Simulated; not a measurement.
# C: single points about a listed cell

Aim: see how energy, forces, stress and gap of C answer to moves of single atoms, distortions along a subgroup's directions. Nothing is relaxed unless a step says so.

The COD entry that gives the cell may itself be a prediction, so a difference from it is no test against experiment.

Method: DFT PBE, scalar-relativistic, plane waves, PAW.

### 1 The starting structure

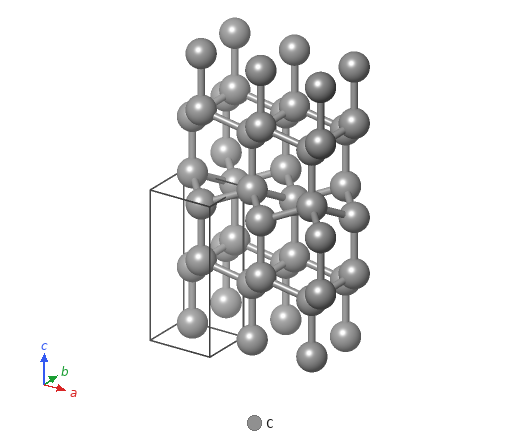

Start, viewed slightly off an axis; carbon grey. 3×2×2 cells are drawn. Atoms on the faces are drawn again on the opposite ones.

Structure file:

```xyz
4
Lattice="2.5221 0.0000 0.0000 -1.2610 2.1842 0.0000 0.0000 0.0000 4.1186" Properties=species:S:1:pos:R:3 pbc="T T T"
C     0.0000    1.4561    0.2574
C     1.2611    0.7281    2.3167
C     0.0000    1.4561    1.8019
C     1.2611    0.7281    3.8612
```

The structure comes from the Crystallography Open Database.

### 2 Strain and moves within a subgroup

Against the listed cell: strain xx, yy, zz, yz, xz, xy = -2.0, -2.2, +0.9, -0.5, +0.3, +0.2 %; atoms moved by 0.25 Å root mean square, at most 0.25 Å.

File input.yaml:

```yaml
crystal:
  lattice:
    - [2.4716820876, 0.0050189767, 0.0067592249]
    - [-1.2314944824, 2.1330281678, -0.0135361502]
    - [0.011037848, -0.01915149, 4.155131982]
  atoms:
    - { symbol: C, position: [0.398764357, 0.6355393613, 0.0933545163] }
    - { symbol: C, position: [0.601235643, 0.2367750042, 0.5933545163] }
    - { symbol: C, position: [0.398764357, 0.7632249958, 0.4066454837] }
    - { symbol: C, position: [0.601235643, 0.3644606387, 0.9066454837] }
basis:
  ecutwfc: 420
kpoints:
  mp_grid: { grid: [12, 12, 6] }
hamiltonian:
  xc: pbe
scf:
  occupations: { method: gaussian, width: 0.02 }
output:
  forces: true
  stress: true
  eigenvalues: true
```

What it wrote, cut to the lines that bear on the results:

```text
Warning: 2 symmetry operations that the atoms keep within the bar at which the run's group was sought (crystal.symmetry.tolerance 1.0e-5, or twice it) were not taken beside the 2 unitary ones that the detection took (of a slab, those that keep its plane). If the more symmetric cell is [...]
Warning: RAYON_NUM_THREADS=1 ignored (pool sized by the plan → 1); use --threads N
[...]
Pseudopotentials: kind: paw
Pseudopotential: C, paw, valence charge 4, recommended cutoff 420 eV (normal), C.paw
Functional definition: PBE
[...]
Crystal: 4 atoms, lattice volume = 21.932 Å³
Basis set: ecut = 420 eV, 403 PW (Γ), exchange–correlation on 36×36×60 points (8 copies of the dense FFT grid, shifted against one another)
Bands: 12, of which v1, the nominal top of the filled ones, is band 8 counted from 1 (7 counted from 0)
Symmetry: 2 space group operations
Space group: P-1 (ITA 2), of the structure as read, at distance tolerance 2.8e-5 Å
k-points: 436 of 864
[...]
SCF iter   1: F=—  HF=-996.813333 eV  |F-HF|=—  |Δ(HF+E_count)|=         —  Δρ=1.56e-2  dr2=2.85e-2  ethr=1.77e-3  ⟨swp⟩=6.2  Hψ=31621  notcnv=0
[...]
SCF iter   6: F=-996.808494 eV  HF=-996.808494 eV  |F-HF|=1.81e-11  |Δ(HF+E_count)|=   2.12e-9  Δρ=1.49e-6  dr2=1.87e-10  ethr=7.96e-11  ⟨swp⟩=2.7  Hψ=20151  notcnv=0
[...]
SCF converged after 6 iterations
Free energy (F): -996.808494 eV
[...]
E sigma→0 (E₀):  -996.808404 eV
Entropy (-TS):   -0.000179 eV (-0.045 meV/atom)
Fermi energy:    14.870648 eV
[...]
--- Forces (eV/Å), atoms counted from 1 ---
  atom   1  C     -7.03973290     6.11686942    -1.34889512
  atom   2  C     -1.77764675     9.15475095    -1.34888944
  atom   3  C      1.77764675    -9.15475095     1.34888944
  atom   4  C      7.03973290    -6.11686942     1.34889512
[...]
--- Stress (GPa, compression-positive) ---
       89.697040      -7.014630     -25.234105
       -7.014643      97.794947      43.707292
      -25.234118      43.707285      93.471848
  P = ⅓ Tr σ = 93.6546 GPa (936.546 kbar)
--- Band table (eV; the first three rows and the last of 436) ---
  k-point 0: bands = ["-8.3699", "-2.6002", "-1.7510", "7.0342", "10.2375", "13.8739", "14.3198", "16.3635", "17.7567", "18.9665", "19.1673", "20.4865"]
[...]
```

Run time: 3.3 s. Hardware: 1 thread of an x86-64 CPU, shared host; peak memory 0.44 GiB.

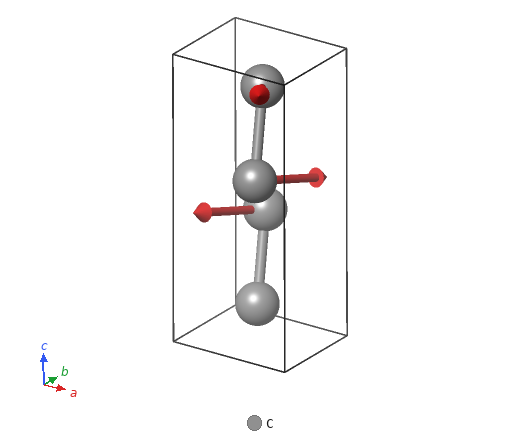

The distorted cell with the forces as red arrows; the longest stands for 9.42 eV/Å.

### 3 Strain and moves within a subgroup

Against the listed cell: strain xx, yy, zz, yz, xz, xy = -2.9, -1.7, -1.8, -0.9, +0.5, -1.0 %; atoms moved by 0.15 Å root mean square, at most 0.15 Å.

File input.yaml:

```yaml
crystal:
  lattice:
    - [2.4496389437, -0.0252209884, 0.0126104942]
    - [-1.2466614885, 2.1592657368, -0.0252204336]
    - [0.020593, -0.035667076, 4.044959432]
  atoms:
    - { symbol: C, position: [0.2869339387, 0.6182359025, 0.0844592191] }
    - { symbol: C, position: [0.7130660613, 0.3313019638, 0.5844592191] }
    - { symbol: C, position: [0.2869339387, 0.6686980362, 0.4155407809] }
    - { symbol: C, position: [0.7130660613, 0.3817640975, 0.9155407809] }
basis:
  ecutwfc: 420
kpoints:
  mp_grid: { grid: [12, 12, 6] }
hamiltonian:
  xc: pbe
scf:
  occupations: { method: gaussian, width: 0.02 }
output:
  forces: true
  stress: true
  eigenvalues: true
```

What it wrote, cut to the lines that bear on the results:

```text
Warning: 2 symmetry operations that the atoms keep within the bar at which the run's group was sought (crystal.symmetry.tolerance 1.0e-5, or twice it) were not taken beside the 2 unitary ones that the detection took (of a slab, those that keep its plane). If the more symmetric cell is [...]
Warning: RAYON_NUM_THREADS=1 ignored (pool sized by the plan → 1); use --threads N
[...]
[... 3 set-up lines as earlier in the session ...]
[...]
Crystal: 4 atoms, lattice volume = 21.266 Å³
Basis set: ecut = 420 eV, 393 PW (Γ), exchange–correlation on 36×36×60 points (8 copies of the dense FFT grid, shifted against one another)
Bands: 12, of which v1, the nominal top of the filled ones, is band 8 counted from 1 (7 counted from 0)
[... 1 set-up line as earlier in the session ...]
k-points: 436 of 864
[...]
SCF iter   1: F=—  HF=-1000.306472 eV  |F-HF|=—  |Δ(HF+E_count)|=         —  Δρ=8.73e-3  dr2=6.56e-3  ethr=1.77e-3  ⟨swp⟩=5.8  Hψ=30505  notcnv=0
[...]
SCF iter   6: F=-1000.307495 eV  HF=-1000.307495 eV  |F-HF|=6.40e-11  |Δ(HF+E_count)|=   2.39e-9  Δρ=7.60e-7  dr2=5.72e-11  ethr=1.14e-11  ⟨swp⟩=1.6  Hψ=16183  notcnv=0
[...]
SCF converged after 6 iterations
Free energy (F): -1000.307495 eV
[...]
E sigma→0 (E₀):  -1000.307470 eV
Entropy (-TS):   -0.000049 eV (-0.012 meV/atom)
Fermi energy:    16.077069 eV
[...]
--- Forces (eV/Å), atoms counted from 1 ---
  atom   1  C      3.18705618     3.07138372    -6.72649135
  atom   2  C     -4.25333381    -1.22446278    -6.72645572
  atom   3  C      4.25333381     1.22446278     6.72645572
  atom   4  C     -3.18705618    -3.07138372     6.72649135
[...]
--- Stress (GPa, compression-positive) ---
       58.944073      17.569972      -3.616087
       17.569977      38.661420       6.263303
       -3.616086       6.263298     108.504688
  P = ⅓ Tr σ = 68.7034 GPa (687.034 kbar)
--- Band table (eV; the first three rows and the last of 436) ---
  k-point 0: bands = ["-8.0662", "-1.4737", "-1.1026", "9.5973", "11.5566", "12.5191", "15.8169", "15.8319", "18.4043", "19.2080", "22.9577", "23.3900"]
[...]
```

It took 3.2 s on 1 thread of an x86-64 CPU, shared host; peak memory 0.43 GiB.

### 4 One atom moved

What differs from the listed cell: atom 2 (C) moved by 0.38 Å.

File input.yaml:

```yaml
crystal:
  lattice:
    - [2.5220988435, 0.0, 0.0]
    - [-1.2610494217, 2.1842016693, 0.0]
    - [0.0, 0.0, 4.1186]
  atoms:
    - { symbol: C, position: [0.3333333333, 0.6666666667, 0.0625] }
    - { symbol: C, position: [0.5111293743, 0.2162241837, 0.532397538] }
    - { symbol: C, position: [0.3333333333, 0.6666666667, 0.4375] }
    - { symbol: C, position: [0.6666666667, 0.3333333333, 0.9375] }
basis:
  ecutwfc: 420
kpoints:
  mp_grid: { grid: [12, 12, 6] }
hamiltonian:
  xc: pbe
scf:
  occupations: { method: gaussian, width: 0.02 }
output:
  forces: true
  stress: true
  eigenvalues: true
```

What it wrote, cut to the lines that bear on the results:

```text
Warning: RAYON_NUM_THREADS=1 ignored (pool sized by the plan → 1); use --threads N
[...]
[... 3 set-up lines as earlier in the session ...]
[...]
Crystal: 4 atoms, lattice volume = 22.688 Å³
Basis set: ecut = 420 eV, 451 PW (Γ), exchange–correlation on 36×36×60 points (8 copies of the dense FFT grid, shifted against one another)
Bands: 12, of which v1, the nominal top of the filled ones, is band 8 counted from 1 (7 counted from 0)
Symmetry: 1 space group operations
Space group: P1 (ITA 1), of the structure as read, at distance tolerance 2.8e-5 Å
k-points: 436 of 864 (time reversal used)
[...]
SCF iter   1: F=—  HF=-1000.620813 eV  |F-HF|=—  |Δ(HF+E_count)|=         —  Δρ=8.31e-3  dr2=1.34e-2  ethr=1.77e-3  ⟨swp⟩=5.9  Hψ=30480  notcnv=0
[...]
SCF iter   6: F=-1000.619413 eV  HF=-1000.619413 eV  |F-HF|=3.91e-9  |Δ(HF+E_count)|=   6.88e-8  Δρ=6.84e-6  dr2=3.13e-9  ethr=5.97e-10  ⟨swp⟩=2.8  Hψ=19963  notcnv=0
[...]
SCF converged after 6 iterations
Free energy (F): -1000.619413 eV
[...]
E sigma→0 (E₀):  -1000.619412 eV
Entropy (-TS):   -0.000003 eV (-0.001 meV/atom)
Fermi energy:    15.293241 eV
[...]
--- Forces (eV/Å), atoms counted from 1 ---
  atom   1  C     -0.21722537    -0.12412450    -1.39523158
  atom   2  C      2.81032287    10.60397226     8.08249788
  atom   3  C     -1.42014845    -9.08284012    -5.60508855
  atom   4  C     -1.17294349    -1.39698998    -1.08219361
[...]
--- Stress (GPa, compression-positive) ---
       15.212609       1.559211      -7.611784
        1.559219      40.199590       7.170284
       -7.611774       7.170278      30.224515
  P = ⅓ Tr σ = 28.5456 GPa (285.456 kbar)
--- Band table (eV; the first three rows and the last of 436) ---
  k-point 0: bands = ["-8.3887", "-2.7047", "0.2291", "7.0086", "11.4571", "12.2776", "14.1394", "15.0360", "16.8201", "17.8974", "20.0077", "20.5504"]
[...]
```

Run time: 5 s. Hardware: 1 thread of an x86-64 CPU, shared host; peak memory 0.47 GiB.

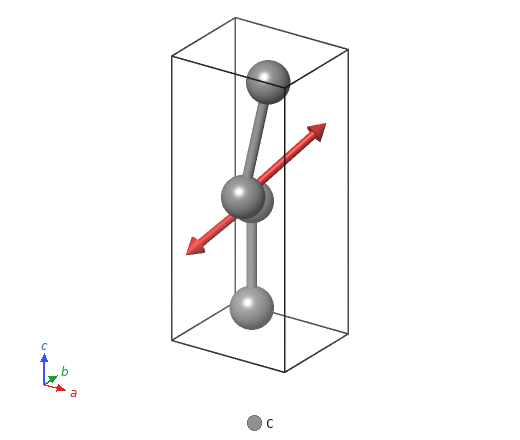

The distorted cell with the forces as red arrows; the longest stands for 13.63 eV/Å.

### 5 Summary of results

```
step                                case  energy (meV/atom)  pressure (GPa)  largest force (eV/Å)  gap on the mesh (eV)
   2  strain and moves within a subgroup               +0.0            93.7                  9.42                  0.00
   3  strain and moves within a subgroup             -874.8            68.7                  8.05                  0.00
   4                      one atom moved             -952.8            28.5                 13.63                  0.00
```

Energies are counted from step 2, with the smearing taken to zero. A gap of 0.00 means a metal on the mesh.

Among the distorted cells of the listed formula and level the largest force, 13.63 eV/Å, acts on C2 in step 4. The distorted cells of the listed formula and level are metallic on the mesh.
